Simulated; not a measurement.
# CaO: freezing in a mode, part 2 of 2

The task, for CaO: freeze in mode 4 at growing amplitude.

DFT PBEsol, scalar-relativistic, plane waves, PAW.

### Step 10. At x = 0.263 Å

The COD cell was measured well above room temperature, so it is larger than a cold one.

The input, input.yaml:

```yaml
crystal:
  lattice:
    - [0.0, -2.449, -2.449]
    - [-2.449, 0.0, -2.449]
    - [2.449, 2.449, -4.898]
  atoms:
    - { symbol: Ca, position: [0.5757923765, 0.4242076235, 0.5] }
    - { symbol: Ca, position: [-0.0757923765, 0.0757923765, 0.0] }
    - { symbol: O, position: [0.75, 0.75, 0.75] }
    - { symbol: O, position: [0.25, 0.25, 0.25] }
basis:
  ecutwfc: 420
kpoints:
  mp_grid: { grid: [9, 9, 8] }
hamiltonian:
  xc: pbesol
scf:
  occupations: { method: gaussian, width: 0.05 }
output:
  forces: true
  stress: true
  eigenvalues: true
```

Launch:

```bash
$ dft run input.yaml --threads 2 --pin off --max-ram 2560MiB --backend cpu --events-out ev --progress --plain --runs-dir out
```

The program printed (excerpt; [...] marks lines left out):

```text
[...]
SCF converged after 6 iterations
Free energy (F): -4715.861366 eV
[...]
E sigma→0 (E₀):  -4715.861366 eV
Fermi energy:    8.757588 eV
[...]
--- Forces (eV/Å), atoms counted from 1 ---
  atom   1  Ca    -0.63295858     0.63295858    -0.00000000
  atom   2  Ca     0.63295858    -0.63295858     0.00000000
  atom   3  O      0.00000000     0.00000000     0.00000000
  atom   4  O      0.00000000     0.00000000     0.00000000
[...]
--- Stress (GPa, compression-positive) ---
       -4.270162       0.681448      -0.651553
        0.681448      -4.270162      -0.651553
       -0.651554      -0.651554      -6.779673
  P = ⅓ Tr σ = -5.1067 GPa (-51.067 kbar)
--- Band table (eV; the first three rows and the last of 185) ---
  k-point 0: bands = ["-30.6379", "-30.5430", "-12.5439", "-11.6060", "-11.5643", "-11.5472", "-11.5379", "-11.4928", "-8.3658", "-7.3487", "4.4091", "5.8362", "5.8879", "6.7799", "6.8139", "6.8691", "10.9806", "12.7833", "13.1004", "13.1281"]
[...]
```

It took 7.8 s on 2 threads of an Arm CPU, shared host; peak memory 0.43 GiB.

### Step 11. A further run, with the input changed

Changes to input.yaml since step 10:

```diff
@@ -17,6 +17,8 @@
 scf:
-  occupations: { method: gaussian, width: 0.05 }
+  occupations: { method: tetrahedron }
+  initial_density: { chi_scale: 0.1 }
+  convergence: { dr2_threshold: 0.0001 }
 output:
   forces: true
+  eigenvalues: true
   stress: true
-  eigenvalues: true
```

Launch:

```bash
$ dft run input.yaml --threads 2 --pin off --max-ram 2560MiB --backend cpu --events-out ev --progress --plain --runs-dir out
```

The program printed (excerpt; [...] marks lines left out):

```text
Warning: output.forces, output.stress, relax.cell or npt_langevin: where a Kohn–Sham band that disperses or a degenerate level is filled in part under the method tetrahedron, the forces or the stress that this run publishes need not agree with its energy (scf.occupations.method in the [...]
Warning: scf.convergence.dr2_threshold = 1e-4 eV is looser than this run's default, which is 1e-7 eV or tighter. The error in the forces grows as the threshold's square root, so leave the key out unless less accurate forces are enough
Warning: output.stress: scf.convergence.dr2_threshold = 1e-4 eV is looser than the 4e-10 eV advised for a printed stress (1e-10 eV for each atom of the cell: 4). What an SCF threshold leaves in a stress goes as its square root, and in the free energy as the threshold itself, and one [...]
Warning: RAYON_NUM_THREADS=2 ignored (pool sized by the plan → 2); use --threads N
[...]
[... 4 set-up lines as earlier in the session ...]
[...]
Crystal: 4 atoms, lattice volume = 58.752 Å³
[...]
k-points: 185 of 648
[...]
SCF iter   1: F=—  HF=-4717.484266 eV  |F-HF|=—  |Δ(HF+E_count)|=         —  Δρ=1.13e-1  dr2=6.94e0  ethr=3.10e-3  ⟨swp⟩=7.6  Hψ=21621  notcnv=0
[...]
SCF iter   7: F=-4715.861366 eV  HF=-4715.861366 eV  |F-HF|=4.67e-8  |Δ(HF+E_count)|=   1.47e-6  Δρ=1.89e-5  dr2=1.40e-7  ethr=1.48e-8  ⟨swp⟩=3.0  Hψ=9992  notcnv=0
[...]
SCF converged after 7 iterations
Stability not checked: this state was not tested for a lower state beside it, because cold or Methfessel-Paxton smearing, or corrected tetrahedra, fill the levels in a way that the test cannot read (fill_not_monotonic; see scf.lower_state_search)
Free energy (F): -4715.861366 eV
[...]
E sigma→0 (E₀):  -4715.861366 eV
Fermi energy:    6.869123 eV
[...]
--- Forces (eV/Å), atoms counted from 1 ---
  atom   1  Ca    -0.63319065     0.63319065    -0.00000000
  atom   2  Ca     0.63319065    -0.63319065     0.00000000
  atom   3  O      0.00000000     0.00000000     0.00000000
  atom   4  O      0.00000000     0.00000000    -0.00000000
[...]
--- Stress (GPa, compression-positive) ---
       -4.270095       0.681367      -0.651584
        0.681367      -4.270095      -0.651584
       -0.651584      -0.651584      -6.779267
  P = ⅓ Tr σ = -5.1065 GPa (-51.065 kbar)
--- Band table (eV; the first three rows and the last of 185) ---
  k-point 0: bands = ["-30.6379", "-30.5430", "-12.5438", "-11.6060", "-11.5643", "-11.5472", "-11.5378", "-11.4928", "-8.3658", "-7.3487", "4.4091", "5.8362", "5.8879", "6.7799", "6.8139", "6.8691", "10.9804", "12.7833", "13.1003", "13.1281"]
[...]
```

It took 8.8 s on 2 threads of an Arm CPU, shared host; peak memory 0.41 GiB.

### Step 12. A look at that input

The run converged and reported no error, with warnings (band table not solved further, force scf threshold loose, stress scf threshold loose). Its log warns: «output.forces, output.stress, relax.cell or npt_langevin: where a Kohn–Sham band that disperses or a degenerate level is filled in part under the method tetrahedron ...»

The threshold asked is loose, but the program put off the close and ended at dr2 = 1.4e-7, so little accuracy was lost here.

To undo it: delete scf.convergence.dr2_threshold (the default then holds).

| run | ending | energy change | pressure (GPa) | gap (eV) | force (eV/Å) | cycles | time |
| --- | --- | --- | --- | --- | --- | --- | --- |
| step 10 | converged | 0 | -5.1 | 3.78 | 0.90 | 6 | 7.8 s |
| altered | converged | 0.0 meV/atom (σ→0) | -5.1 | 3.78 | 0.90 | 7 | 8.8 s |

Changing the smearing, start and convergence setting leaves the energy as it was (0.0 meV/atom). Cost: 7 SCF cycles against 6.

### Step 13. At x = 0.188 Å

Changes to input.yaml since step 10:

```diff
@@ -6,4 +6,4 @@
   atoms:
-    - { symbol: Ca, position: [0.5757923765, 0.4242076235, 0.5] }
-    - { symbol: Ca, position: [-0.0757923765, 0.0757923765, 0.0] }
+    - { symbol: Ca, position: [0.5541374118, 0.4458625882, 0.5] }
+    - { symbol: Ca, position: [-0.0541374118, 0.0541374118, 0.0] }
     - { symbol: O, position: [0.75, 0.75, 0.75] }
```

Launch:

```bash
$ dft run input.yaml --threads 2 --pin off --max-ram 2560MiB --backend cpu --events-out ev --progress --plain --runs-dir out
```

The program printed (excerpt; [...] marks lines left out):

```text
Warning: RAYON_NUM_THREADS=2 ignored (pool sized by the plan → 2); use --threads N
[...]
[... 4 set-up lines as earlier in the session ...]
[...]
Crystal: 4 atoms, lattice volume = 58.752 Å³
Basis set: ecut = 420 eV, 1117 PW (Γ), exchange–correlation on 48×48×90 points (8 copies of the dense FFT grid, shifted against one another)
Bands: 20, of which v1, the nominal top of the filled ones, is band 16 counted from 1 (15 counted from 0)
[... 2 set-up lines as earlier in the session ...]
k-points: 185 of 648
[...]
SCF iter   1: F=—  HF=-4716.001141 eV  |F-HF|=—  |Δ(HF+E_count)|=         —  Δρ=1.39e-2  dr2=1.02e-1  ethr=1.77e-3  ⟨swp⟩=7.1  Hψ=20875  notcnv=0
[...]
SCF iter   6: F=-4715.974675 eV  HF=-4715.974675 eV  |F-HF|=1.53e-9  |Δ(HF+E_count)|=   8.52e-9  Δρ=2.28e-6  dr2=2.30e-9  ethr=2.14e-10  ⟨swp⟩=2.2  Hψ=12984  notcnv=0
[...]
SCF converged after 6 iterations
Free energy (F): -4715.974675 eV
[...]
E sigma→0 (E₀):  -4715.974675 eV
Fermi energy:    8.750472 eV
[...]
--- Forces (eV/Å), atoms counted from 1 ---
  atom   1  Ca    -0.43803591     0.43803591    -0.00000000
  atom   2  Ca     0.43803591    -0.43803591     0.00000000
  atom   3  O      0.00000000     0.00000000     0.00000000
  atom   4  O      0.00000000     0.00000000    -0.00000000
[...]
--- Stress (GPa, compression-positive) ---
       -6.044530       0.305533      -0.348517
        0.305533      -6.044530      -0.348517
       -0.348517      -0.348517      -7.285093
  P = ⅓ Tr σ = -6.4581 GPa (-64.581 kbar)
--- Band table (eV; the first three rows and the last of 185) ---
  k-point 0: bands = ["-30.6641", "-30.5753", "-12.5160", "-11.6127", "-11.5904", "-11.5594", "-11.5543", "-11.5312", "-8.3782", "-7.3684", "4.3974", "5.8339", "5.8598", "6.8529", "6.8713", "6.9005", "11.0273", "12.8912", "13.0682", "13.0946"]
[...]
```

It took 7.8 s on 2 threads of an Arm CPU, shared host; peak memory 0.43 GiB.

### Step 14. x = 0.113 Å

Changes to input.yaml since step 13:

```diff
@@ -6,4 +6,4 @@
   atoms:
-    - { symbol: Ca, position: [0.5541374118, 0.4458625882, 0.5] }
-    - { symbol: Ca, position: [-0.0541374118, 0.0541374118, 0.0] }
+    - { symbol: Ca, position: [0.5324824471, 0.4675175529, 0.5] }
+    - { symbol: Ca, position: [-0.0324824471, 0.0324824471, 0.0] }
     - { symbol: O, position: [0.75, 0.75, 0.75] }
```

Launch:

```bash
$ dft run input.yaml --threads 2 --pin off --max-ram 2560MiB --backend cpu --events-out ev --progress --plain --runs-dir out
```

The program printed (excerpt; [...] marks lines left out):

```text
[...]
SCF converged after 6 iterations
Free energy (F): -4716.048199 eV
[...]
E sigma→0 (E₀):  -4716.048199 eV
Fermi energy:    8.746418 eV
[...]
--- Forces (eV/Å), atoms counted from 1 ---
  atom   1  Ca    -0.25703959     0.25703959    -0.00000000
  atom   2  Ca     0.25703959    -0.25703959     0.00000000
  atom   3  O      0.00000000     0.00000000     0.00000000
  atom   4  O      0.00000000     0.00000000    -0.00000000
[...]
--- Stress (GPa, compression-positive) ---
       -7.209468       0.099687      -0.129456
        0.099687      -7.209468      -0.129456
       -0.129456      -0.129456      -7.646213
  P = ⅓ Tr σ = -7.3550 GPa (-73.550 kbar)
--- Band table (eV; the first three rows and the last of 185) ---
  k-point 0: bands = ["-30.6815", "-30.5969", "-12.4976", "-11.6171", "-11.6088", "-11.5675", "-11.5655", "-11.5572", "-8.3861", "-7.3788", "4.3889", "5.8328", "5.8420", "6.9041", "6.9111", "6.9218", "11.0556", "12.9632", "13.0267", "13.0436"]
[...]
```

It took 7.7 s on 2 threads of an Arm CPU, shared host; peak memory 0.43 GiB.

### Step 15. x = 0.037 Å

Changes to input.yaml since step 14:

```diff
@@ -6,4 +6,4 @@
   atoms:
-    - { symbol: Ca, position: [0.5324824471, 0.4675175529, 0.5] }
-    - { symbol: Ca, position: [-0.0324824471, 0.0324824471, 0.0] }
+    - { symbol: Ca, position: [0.5108274824, 0.4891725176, 0.5] }
+    - { symbol: Ca, position: [-0.0108274824, 0.0108274824, 0.0] }
     - { symbol: O, position: [0.75, 0.75, 0.75] }
```

Launch:

```bash
$ dft run input.yaml --threads 2 --pin off --max-ram 2560MiB --backend cpu --events-out ev --progress --plain --runs-dir out
```

The program printed (excerpt; [...] marks lines left out):

```text
Warning: RAYON_NUM_THREADS=2 ignored (pool sized by the plan → 2); use --threads N
[...]
[... 4 set-up lines as earlier in the session ...]
[...]
Crystal: 4 atoms, lattice volume = 58.752 Å³
Basis set: ecut = 420 eV, 1117 PW (Γ), exchange–correlation on 48×48×90 points (8 copies of the dense FFT grid, shifted against one another)
Bands: 20, of which v1, the nominal top of the filled ones, is band 16 counted from 1 (15 counted from 0)
[... 2 set-up lines as earlier in the session ...]
k-points: 185 of 648
[...]
SCF iter   1: F=—  HF=-4716.110514 eV  |F-HF|=—  |Δ(HF+E_count)|=         —  Δρ=1.38e-2  dr2=1.02e-1  ethr=1.77e-3  ⟨swp⟩=7.1  Hψ=20632  notcnv=0
[...]
SCF iter   6: F=-4716.084343 eV  HF=-4716.084343 eV  |F-HF|=1.72e-9  |Δ(HF+E_count)|=   7.83e-9  Δρ=2.23e-6  dr2=2.38e-9  ethr=1.95e-10  ⟨swp⟩=2.3  Hψ=13243  notcnv=0
[...]
SCF converged after 6 iterations
Free energy (F): -4716.084343 eV
[...]
E sigma→0 (E₀):  -4716.084343 eV
Fermi energy:    8.744679 eV
[...]
--- Forces (eV/Å), atoms counted from 1 ---
  atom   1  Ca    -0.08470195     0.08470195    -0.00000000
  atom   2  Ca     0.08470195    -0.08470195     0.00000000
  atom   3  O      0.00000000     0.00000000     0.00000000
  atom   4  O      0.00000000     0.00000000     0.00000000
[...]
--- Stress (GPa, compression-positive) ---
       -7.786341       0.010476      -0.014576
        0.010476      -7.786341      -0.014576
       -0.014576      -0.014576      -7.834267
  P = ⅓ Tr σ = -7.8023 GPa (-78.023 kbar)
--- Band table (eV; the first three rows and the last of 185) ---
  k-point 0: bands = ["-30.6902", "-30.6078", "-12.4883", "-11.6192", "-11.6183", "-11.5715", "-11.5713", "-11.5703", "-8.3900", "-7.3832", "4.3843", "5.8323", "5.8333", "6.9306", "6.9313", "6.9326", "11.0688", "12.9986", "13.0056", "13.0078"]
[...]
```

Wall time 7.7 s (2 threads of an Arm CPU, shared host); peak memory 0.43 GiB.

### Step 16. The scan collected

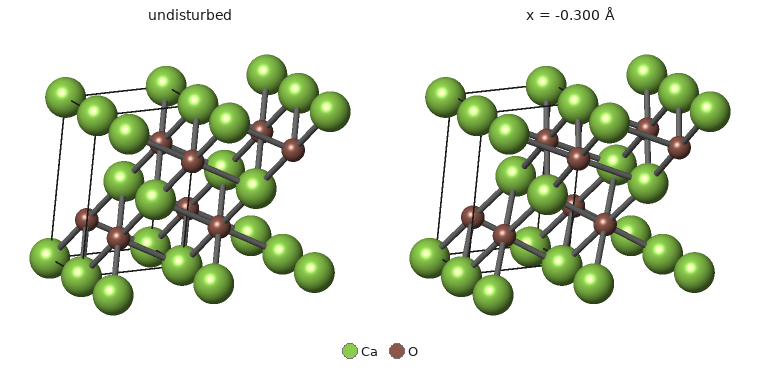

The undisturbed cell and the costliest point of the scan, at one scale, with neighbouring cells.

Collected from the runs (energy zero: the undisturbed cell):

| x (Å) | ΔE (meV/cell) | force along the mode (eV/Å) | pressure (GPa) | gap on the mesh (eV) |
| --- | --- | --- | --- | --- |
| -0.300 | 300.1 | 2.085 | -4.3 | 3.83 |
| -0.150 | 72.6 | 0.979 | -7.0 | 3.67 |
| 0.000 | 0.0 | 0.000 | -7.9 | 3.62 |
| 0.037 | 4.5 | -0.240 | -7.8 | 3.63 |
| 0.075 | 18.0 | -0.481 | -7.6 | 3.63 |
| 0.113 | 40.6 | -0.727 | -7.4 | 3.65 |
| 0.188 | 114.2 | -1.239 | -6.5 | 3.70 |
| 0.225 | 165.6 | -1.509 | -5.8 | 3.74 |
| 0.263 | 227.5 | -1.790 | -5.1 | 3.78 |

Not run, since symmetry makes them alike: 0.300 repeats -0.300, -0.225 repeats 0.225, 0.150 repeats -0.150, -0.075 repeats 0.075. Energy, pressure and gap are the same there.

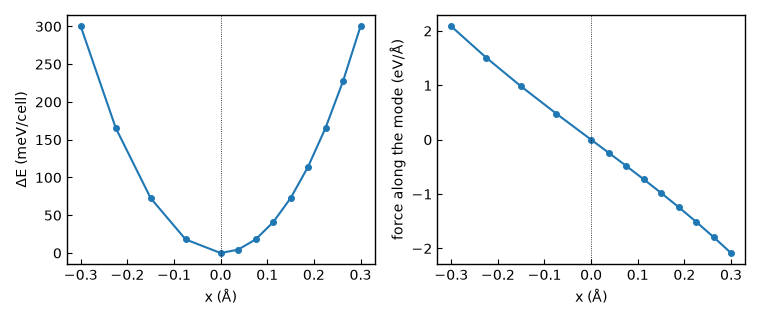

ΔE and force along the mode along the scan; points alike by symmetry are filled in.

### Step 17. What came out

What follows sums up all 2 parts.

| quantity | value |
| --- | --- |
| harmonic wavenumber of the mode | 147 cm⁻¹ |
| the same from the force at an amplitude of 0.037 Å | 147 cm⁻¹ |
| step 5, run with preconditioner ldos (against step 4) | 0.0 meV/atom |
| step 8, run with dr2_threshold 1.0e-06 (against step 7) | 0.0 meV/atom |
| step 11, run with occupations.method tetrahedron, chi_scale 0.1, dr2_threshold 0.0001, width left out (against step 10) | converged, 7 SCF cycles |

**Reading.** The force at the smallest amplitude gives 147 cm⁻¹ against 147 cm⁻¹ from the phonon run, so the curve is close to a parabola there. No sampled point lies below the undisturbed cell. The gap on the mesh stays between 3.62 and 3.83 eV.
